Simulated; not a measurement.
Geometry relaxation, with input and output: Th2CrN3 (part 1 of 2)

The run: geometry relaxation of Th2CrN3 (Immm, 6 atoms in the cell). Method and program: DFT PBEsol, scalar-relativistic, plane waves, PAW, spin-polarised.

The structure derives from a Materials Project entry. Figures and captions count atoms from 1; the log counts them from 0 in places.

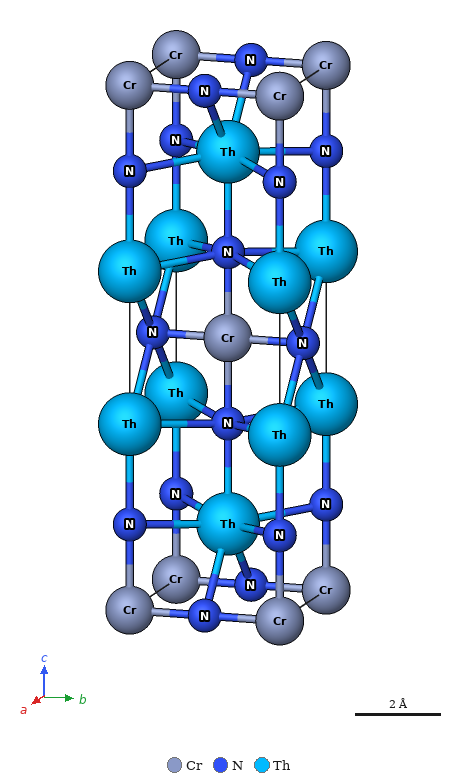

*The starting structure (ball-and-stick view of the cell 2 times as large as that of the calculation, set on its symmetry axes, seen slightly off an axis).*

## The input
```yaml
crystal:
  lattice:
    - [-1.7601168807, 1.8747315889, 6.3858008122]
    - [1.7601168807, -1.8747315889, 6.3858008122]
    - [1.7601168807, 1.8747315889, -6.3858008122]
  atoms:
    - { symbol: Cr, position: [0.0, 0.0, 0.0], spin: 1.19 }
    - { symbol: "N", position: [0.8367557736, 0.8367557736, 0.0] }
    - { symbol: "N", position: [0.1632442264, 0.1632442264, 0.0] }
    - { symbol: "N", position: [0.5, 0.0, 0.5] }
    - { symbol: Th, position: [0.3544641776, 0.3544641776, 0.0] }
    - { symbol: Th, position: [0.6455358224, 0.6455358224, 0.0] }
basis:
  ecutwfc: 420
  ecutrho_ratio: 4
kpoints:
  mp_grid: { grid: [12, 12, 12] }
hamiltonian:
  xc: pbesol
scf:
  occupations: { method: gaussian, width: 0.05 }
  lower_state_search: "off"
output:
  forces: true
  stress: true
  eigenvalues: true
  populations: true
magnetization:
  spin_polarized: true
relax:
  f_tol: 0.01
  max_steps: 40
  cell: { stress_tol: 0.1, fix: [volume] }
checkpoint:
  read: start.run
  write: ck
  compress: false
  write_wavefunctions: false
  write_every: 100000
```

Command:
```bash
dft run input.yaml --threads 4 --pin off --max-ram 8192MiB --backend cpu --events-out ev --progress --plain --runs-dir out
```

## Log
```
Warning: checkpoint.read: spin seed differs: saved 219b5c04a2c1…, current d09d681ddae0…; the loaded state replaces the seed-built initial guess (but the starting_ns of a DFT+U solve that opens without the state's occupation matrices), so the run may converge into the producing seed's basin, or, where the symmetry group that follows from this deck's starting moments and starting_ns does not hold the saved magnetisation, lose that magnetisation at its first build. Where atoms have moved since the state was saved, this difference can also decide whether moments are moved with them. A self-consistent run of this deck without the state starts from its starting moments and, under a DFT+U term, its starting_ns
basis.fft_grid_basis auto: the FFT boxes are laid along the combinations [[1, 0, 1], [0, 1, 1], [0, 0, 1]] of the cell's own vectors, 3.749, 3.520 and 6.884 Å long. The dense box has 27×24×48 points. Along the cell's own vectors, as sized, it would have 48×48×48, 3.56 times as many. Of the 8 symmetry operations that the crystal satisfies within crystal.symmetry.tolerance (time reversal apart; of a slab, those that keep its plane) the dense box along the cell's own vectors carries 8, and the one as laid loses 6 of those. basis.fft_grid_basis: typed keeps the cell's own vectors: state it where this run's energies or levels are differenced outside the engine with another run's, or held beside a run that keeps those vectors.
Th: projections on atomic orbitals take those of the free atom [Xe 4f14 5d10] 5f0 6s2 6p6 6d2 7s2, of charge +0.00 (hamiltonian.pseudopotentials.projection_atoms); the dataset's partial waves leave at most 9.8e-5 of an orbital's norm unspanned inside its sphere
Engine: dft, aarch64-unknown-linux-gnu
Pseudopotentials: kind: paw
Pseudopotential: Cr, paw, valence charge 14, recommended cutoff 420 eV (normal), Cr.paw
Pseudopotential: N, paw, valence charge 5, recommended cutoff 420 eV (normal), N.paw
Pseudopotential: Th, paw, valence charge 12, recommended cutoff 420 eV (normal), Th.paw
Functional definition: PBEsol
  exchange = pbesol_x
  correlation = pbesol_c
Crystal: 6 atoms, lattice volume = 84.286 Å³
Basis set: ecut = 420 eV, 1671 PW (Γ), FFT grids on a1+a3, a2+a3, a3, exchange–correlation on 54×48×96 points (8 copies of the dense FFT grid, shifted against one another)
Bands: 34, of which v1, the nominal top of the filled ones, is band 27 counted from 1 (26 counted from 0)
Symmetry: 8 space group operations
Space group: Immm (ITA 71), of the structure as read, at distance tolerance 4.4e-5 Å
Magnetic group: BNS 71.533 (UNI 631), of the structure as read, at distance tolerance 4.4e-5 Å
k-points: 280 of 1728
Non-local potential: Cr, projectors of the file, l = 0: 3, l = 1: 2, l = 2: 3, l = 3: 1
Non-local potential: N, projectors of the file, l = 0: 2, l = 1: 2, l = 2: 1
Non-local potential: Th, projectors of the file, l = 0: 3, l = 1: 2, l = 2: 2, l = 3: 3
PAW form: soft (Blöchl's): semilocal exchange-correlation on the pseudo side does not see the compensation charge
PAW frozen core: Cr, regenerated for the run's functional, and the local potential with it (the file was generated under x = pbe(κ = 0.804, μ = 0.2195149727645171), c = pbe(β = 0.06672455060314922))
PAW frozen core: N, regenerated for the run's functional, and the local potential with it (the file was generated under x = pbe(κ = 0.804, μ = 0.2195149727645171), c = pbe(β = 0.06672455060314922))
PAW frozen core: Th, regenerated for the run's functional, and the local potential with it (the file was generated under x = pbe(κ = 0.804, μ = 0.2195149727645171), c = pbe(β = 0.06672455060314922))
PAW one-centre angular grid: Cr, 590 points (default); XC on 64 Gauss nodes
PAW one-centre angular grid: N, 110 points (default); XC on 64 Gauss nodes
PAW one-centre angular grid: Th, 590 points (default); XC on 64 Gauss nodes
Initial density: read from a saved state, or passed on in memory by an earlier SCF of this step, an earlier step, the calling program or the single point that the run made first
Starting moments: Σ|m| = 1.19 μB on 1 of 6 sites; this step starts from the density that it was given
Initial wavefunctions: pseudopotential atomic-orbital guess
Functional: x = pbesol(κ = 0.804, μ = 0.12345679012345678), c = pbesol(β = 0.046)
iter 1 solved again at ethr=2.26e-6 eV; its pass at ethr=3.10e-3 eV (dr2=1.20e-3 eV) is discarded
SCF iter   1: F=—  HF=-30605.652161 eV  |F-HF|=—  |Δ(HF+E_count)|=         —  Δρ=1.16e-3 (↑1.16e-3 ↓8.69e-4)  dr2=5.42e-4  dr2_m=6.67e-4  M=1.405 μB ∫|m|=1.585 μB  β_m=0.30  ethr=2.26e-6  ⟨swp⟩=3.0  Hψ=121393  notcnv=0
preconditioner: auto → Kerker (q_TF=auto, 2.525 Å⁻¹)  [metal: Δε(μ)=0.002 eV  Ē_g=10.757 eV  σ=0.050 eV  W_gap=0.02  n_scr=24 (ndim 8)  ℏωp=25.9 eV  f_vac=0.000  D(μ)=2.77/eV (n_scr^D=20)]
spin=Collinear: Kerker preconditioning applied to the charge; magnetization (m = ρ↑ − ρ↓) channel mixes plain (no charge-response kernel on spin).
SCF iter   2: F=—  HF=-30605.652511 eV  |F-HF|=—  |Δ(HF+E_count)|=   3.49e-4  Δρ=9.40e-4 (↑9.40e-4 ↓6.38e-4)  dr2=1.57e-4  dr2_m=4.30e-4  M=1.406 μB ∫|m|=1.584 μB  β_m=0.65  ethr=1.02e-6  ⟨swp⟩=1.9  Hψ=20891  notcnv=0
SCF iter   3: F=—  HF=-30605.653125 eV  |F-HF|=—  |Δ(HF+E_count)|=   6.15e-4  Δρ=8.51e-4 (↑8.51e-4 ↓5.95e-4)  dr2=1.94e-3  dr2_m=9.91e-5  M=1.414 μB ∫|m|=1.589 μB  β_m=0.42  ethr=2.96e-7  ⟨swp⟩=2.2  Hψ=34254  notcnv=0  recentre
SCF iter   4: F=—  HF=-30605.653031 eV  |F-HF|=—  |Δ(HF+E_count)|=   9.48e-5  Δρ=2.88e-4 (↑2.88e-4 ↓2.37e-4)  dr2=2.09e-5  dr2_m=4.92e-5  M=1.412 μB ∫|m|=1.587 μB  β_m=0.80  ethr=2.96e-7  ⟨swp⟩=2.0  Hψ=33877  notcnv=0
SCF iter   5: F=—  HF=-30605.653111 eV  |F-HF|=—  |Δ(HF+E_count)|=   8.06e-5  Δρ=9.90e-5 (↑9.90e-5 ↓8.35e-5)  dr2=1.69e-6  dr2_m=6.09e-6  M=1.419 μB ∫|m|=1.591 μB  β_m=0.90  ethr=3.95e-8  ⟨swp⟩=2.1  Hψ=34044  notcnv=0
SCF iter   6: F=—  HF=-30605.653117 eV  |F-HF|=—  |Δ(HF+E_count)|=   5.44e-6  Δρ=1.12e-4 (↑1.12e-4 ↓1.97e-5)  dr2=1.26e-5  dr2_m=2.65e-6  M=1.423 μB ∫|m|=1.595 μB  β_m=0.90  ethr=3.20e-9  ⟨swp⟩=2.2  Hψ=34162  notcnv=0
SCF iter   7: F=—  HF=-30605.653117 eV  |F-HF|=—  |Δ(HF+E_count)|=   5.26e-7  Δρ=2.36e-5 (↑2.36e-5 ↓2.28e-5)  dr2=6.47e-7  dr2_m=2.45e-7  M=1.425 μB ∫|m|=1.598 μB  β_m=0.89  ethr=3.20e-9  ⟨swp⟩=2.4  Hψ=34656  notcnv=0
SCF iter   8: F=—  HF=-30605.653117 eV  |F-HF|=—  |Δ(HF+E_count)|=   8.64e-8  Δρ=9.95e-6 (↑9.95e-6 ↓8.92e-6)  dr2=4.19e-7  dr2_m=8.46e-9  M=1.426 μB ∫|m|=1.599 μB  β_m=0.87  ethr=1.22e-9  ⟨swp⟩=2.0  Hψ=31519  notcnv=0
SCF iter   9: F=-30605.653117 eV  HF=-30605.653117 eV  |F-HF|=9.72e-8  |Δ(HF+E_count)|=   1.57e-8  Δρ=4.84e-6 (↑4.84e-6 ↓4.43e-6)  dr2=9.82e-8  dr2_m=5.83e-10  M=1.426 μB ∫|m|=1.599 μB  ethr=1.89e-10  ⟨swp⟩=3.6  Hψ=64827  notcnv=0
SCF 1 converged in 9 iterations: F = -30605.653117 eV  dr2 = 9.82e-8
  greatest PAW one-centre occupation: 1.000 electrons in one spin orbital (limit 2), on the Cr atom at site 0 (counted from 0), in its partial waves of l = 0
relax step   1: F+E_penalty+E_count = -30605.65311723 eV  Δ(F+E_penalty+E_count) = +0.000e0 eV  max|allowed force component| = 4.565e-2 eV/Å  Δτ_max = 0.0000 Å  P = -0.248 GPa  Ω = 84.286 Å³  fix = [volume]  reactions: volume -0.248 GPa  (9 SCF iters, dr2 threshold 1.00e-7 eV, accepted)
Basis set: ecut = 420 eV, 1675 PW (Γ), FFT grids on a1+a3, a2+a3, a3, exchange–correlation on 54×48×96 points (8 copies of the dense FFT grid, shifted against one another)
Initial density: handed on by an earlier stage of this run
Initial wavefunctions: those handed on with the density
iter 1 solved again at ethr=4.20e-5 eV; its pass at ethr=3.10e-3 eV (dr2=2.23e-2 eV) is discarded
SCF iter   1: F=—  HF=-30605.653637 eV  |F-HF|=—  |Δ(HF+E_count)|=         —  Δρ=2.04e-3 (↑2.04e-3 ↓1.13e-3)  dr2=2.17e-2  dr2_m=3.12e-4  M=1.457 μB ∫|m|=1.619 μB  β_m=0.30  ethr=4.20e-5  ⟨swp⟩=1.1  Hψ=97183  notcnv=0
preconditioner: auto → Kerker (q_TF=auto, 2.525 Å⁻¹)  [metal: Δε(μ)=0.004 eV  Ē_g=10.756 eV  σ=0.050 eV  W_gap=0.04  n_scr=24 (ndim 8)  ℏωp=25.9 eV  f_vac=0.000  D(μ)=2.60/eV (n_scr^D=20)]
spin=Collinear: Kerker preconditioning applied to the charge; magnetization (m = ρ↑ − ρ↓) channel mixes plain (no charge-response kernel on spin).
SCF iter   2: F=—  HF=-30605.652404 eV  |F-HF|=—  |Δ(HF+E_count)|=   1.23e-3  Δρ=9.51e-4 (↑8.15e-4 ↓9.51e-4)  dr2=4.58e-3  dr2_m=2.13e-5  M=1.451 μB ∫|m|=1.614 μB  β_m=0.29  ethr=4.10e-5  ⟨swp⟩=2.0  Hψ=23532  notcnv=0
SCF iter   3: F=—  HF=-30605.651985 eV  |F-HF|=—  |Δ(HF+E_count)|=   4.19e-4  Δρ=6.37e-4 (↑6.37e-4 ↓4.28e-4)  dr2=3.78e-3  dr2_m=6.98e-5  M=1.455 μB ∫|m|=1.618 μB  β_m=0.34  ethr=8.64e-6  ⟨swp⟩=2.0  Hψ=22797  notcnv=0
SCF iter   4: F=—  HF=-30605.651506 eV  |F-HF|=—  |Δ(HF+E_count)|=   4.79e-4  Δρ=2.83e-4 (↑2.41e-4 ↓2.83e-4)  dr2=4.64e-4  dr2_m=1.84e-5  M=1.456 μB ∫|m|=1.621 μB  β_m=0.53  ethr=7.13e-6  ⟨swp⟩=1.2  Hψ=19998  notcnv=0
SCF iter   5: F=—  HF=-30605.651399 eV  |F-HF|=—  |Δ(HF+E_count)|=   1.07e-4  Δρ=1.52e-4 (↑9.69e-5 ↓1.52e-4)  dr2=2.48e-5  dr2_m=6.10e-6  M=1.460 μB ∫|m|=1.626 μB  β_m=0.76  ethr=8.76e-7  ⟨swp⟩=2.0  Hψ=29249  notcnv=0
SCF iter   6: F=—  HF=-30605.651400 eV  |F-HF|=—  |Δ(HF+E_count)|=   1.44e-6  Δρ=9.14e-5 (↑9.14e-5 ↓4.06e-5)  dr2=6.12e-6  dr2_m=2.29e-6  M=1.462 μB ∫|m|=1.629 μB  β_m=0.88  ethr=4.68e-8  ⟨swp⟩=2.0  Hψ=25753  notcnv=0
SCF iter   7: F=—  HF=-30605.651402 eV  |F-HF|=—  |Δ(HF+E_count)|=   1.31e-6  Δρ=7.28e-5 (↑7.28e-5 ↓2.07e-5)  dr2=6.59e-6  dr2_m=8.09e-7  M=1.463 μB ∫|m|=1.630 μB  β_m=0.94  ethr=1.16e-8  ⟨swp⟩=2.0  Hψ=26704  notcnv=0
SCF iter   8: F=—  HF=-30605.651401 eV  |F-HF|=—  |Δ(HF+E_count)|=   2.35e-7  Δρ=2.22e-5 (↑2.22e-5 ↓1.97e-5)  dr2=9.06e-7  dr2_m=1.57e-7  M=1.463 μB ∫|m|=1.631 μB  β_m=0.88  ethr=1.16e-8  ⟨swp⟩=2.0  Hψ=26196  notcnv=0
SCF iter   9: F=—  HF=-30605.651401 eV  |F-HF|=—  |Δ(HF+E_count)|=  3.35e-10  Δρ=1.51e-5 (↑1.50e-5 ↓1.51e-5)  dr2=1.14e-6  dr2_m=9.68e-10  M=1.464 μB ∫|m|=1.632 μB  β_m=0.94  ethr=1.71e-9  ⟨swp⟩=2.0  Hψ=30261  notcnv=0
SCF iter  10: F=-30605.651401 eV  HF=-30605.651401 eV  |F-HF|=3.04e-9  |Δ(HF+E_count)|=   7.44e-8  Δρ=2.47e-6 (↑2.47e-6 ↓1.36e-6)  dr2=6.36e-9  dr2_m=1.56e-9  M=1.464 μB ∫|m|=1.632 μB  ethr=3.71e-10  ⟨swp⟩=3.4  Hψ=65931  notcnv=0
the search or the solves at the SCF's close seem to have found levels that the self-consistency loop had missed (the run counts 1). By its estimate they hold under 1e-12 electrons; where the run keeps them, the occupations were computed again with them
SCF 2 converged in 10 iterations: F = -30605.651401 eV  dr2 = 6.36e-9
relax step   2: F+E_penalty+E_count = -30605.65140138 eV  Δ(F+E_penalty+E_count) = +1.716e-3 eV  max|allowed force component| = 1.953e-1 eV/Å  Δτ_max = 0.0107 Å  P = -0.150 GPa  Ω = 84.286 Å³  energy of the carried Pulay correction = -3.037e-17 eV  fix = [volume]  (10 SCF iters, dr2 threshold 1.97e-7 eV, rejected (line search))
Basis set: ecut = 420 eV, 1679 PW (Γ), FFT grids on a1+a3, a2+a3, a3, exchange–correlation on 54×48×96 points (8 copies of the dense FFT grid, shifted against one another)
iter 1 solved again at ethr=3.12e-5 eV; its pass at ethr=3.10e-3 eV (dr2=1.65e-2 eV) is discarded
```

Timing: the PBEsol fixed-volume relaxation behind this (6 atoms in its input) took 1.7 min (wall time) on 4 threads of Arm Neoverse V2, with a peak memory of 1.3 GiB. The host was shared with other jobs. The program was a development build.
